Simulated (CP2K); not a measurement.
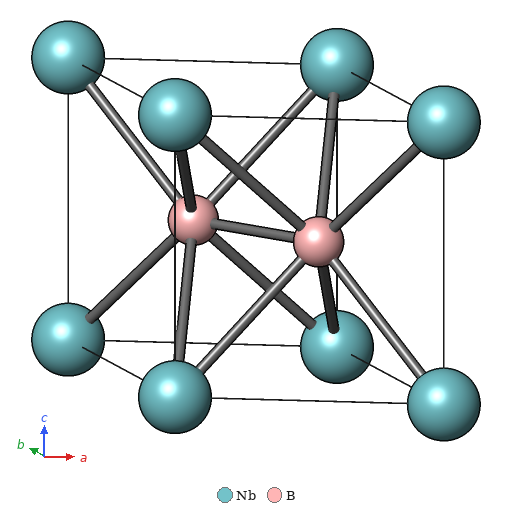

System: NbB₂, space group P6/mmm (No. 191). The picture shows the conventional cell.

Structure:
```cif
data_structure
_symmetry_space_group_name_H-M 'P 1'
_symmetry_Int_Tables_number 1
_cell_length_a 3.0860
_cell_length_b 3.0860
_cell_length_c 3.3060
_cell_angle_alpha 90.000
_cell_angle_beta 90.000
_cell_angle_gamma 120.000
_cell_volume 27.27
loop_
_atom_site_label
_atom_site_type_symbol
_atom_site_fract_x
_atom_site_fract_y
_atom_site_fract_z
_atom_site_occupancy
Nb1 Nb 0.00000 0.00000 0.00000 1
B1 B 0.66667 0.33333 0.50000 1
B2 B 0.33333 0.66667 0.50000 1
```

Calculation (CP2K 2026.2): DFT in Gaussian orbitals with a plane-wave density, no spin polarisation; energies at scaled volumes of the given cell, shape and fractions fixed, counted from the fit's minimum, third-order Birch-Murnaghan fit. Level: PBEsol.

```json
{"setting": "k mesh", "value": "10×10×8"}
{"setting": "occupations", "value": "Fermi–Dirac"}
{"setting": "smearing width", "value": "0.05 eV"}
{"setting": "potentials", "value": "GTH PBE with UZH TZVP basis"}
{"setting": "density cutoff", "value": "6123 eV"}
{"setting": "program settings", "value": "ngrids 4, basis sets Nb TZVP-MOLOPT-PBE-GTH-q13, basis sets B TZVP-MOLOPT-PBE-GTH-q3, cutoff ry 450 Ry, rel cutoff ry 60 Ry"}
```

Predict the energy and pressure against volume. The volume takes the values 8.5434, 8.7252, 8.9070, 9.0887, 9.2705, 9.4523, 9.6341 Å³/atom.

A third-order Birch–Murnaghan fit gives V0 = 9.20 Å³/atom, B0 = 298 GPa and B′ = 3.9. The energy is 48.42 meV/atom at volume 8.5434 Å³/atom and 18.10 meV/atom at 9.6341 Å³/atom; the lowest computed point is at volume 9.2705 Å³/atom (0.57 meV/atom). The pressure falls from 25.31 GPa at volume 8.5434 Å³/atom to −12.70 GPa at 9.6341 Å³/atom, and changes sign near 9.20 Å³/atom.

| volume (Å³/atom) | energy (meV/atom) | pressure (GPa) |
| --- | --- | --- |
| 8.5434 | 48.42 | 25.31 |
| 8.7252 | 24.31 | 17.32 |
| 8.9070 | 8.82 | 10.08 |
| 9.0887 | 1.16 | 3.52 |
| 9.2705 | 0.57 | −2.42 |
| 9.4523 | 6.42 | −7.81 |
| 9.6341 | 18.10 | −12.70 |

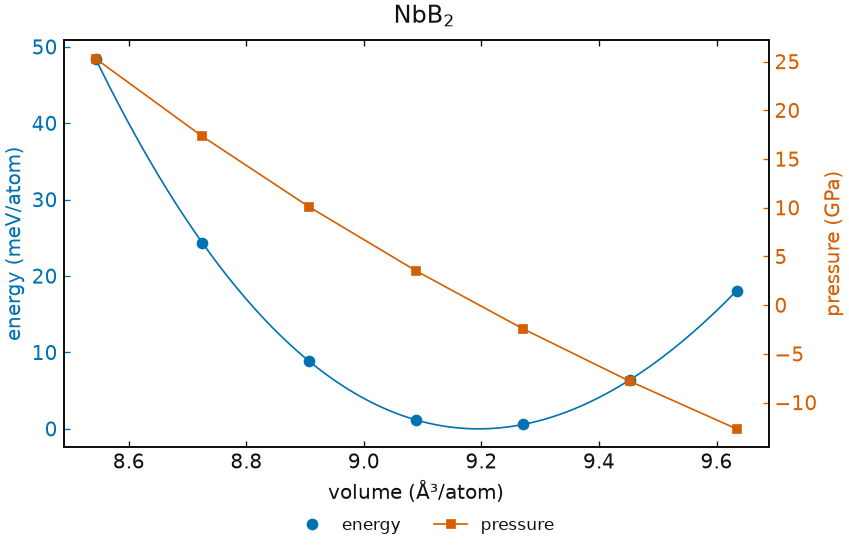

Keep in mind: shape and atomic fractions are frozen while scaling, which makes layered, chain and framework solids too stiff.

Cost: the PBEsol equation of state behind this (3 atoms in its input) needed 11 min of wall time on one thread of Intel Xeon 6975P-C (Granite Rapids). The host was shared with other jobs, which can slow a run.
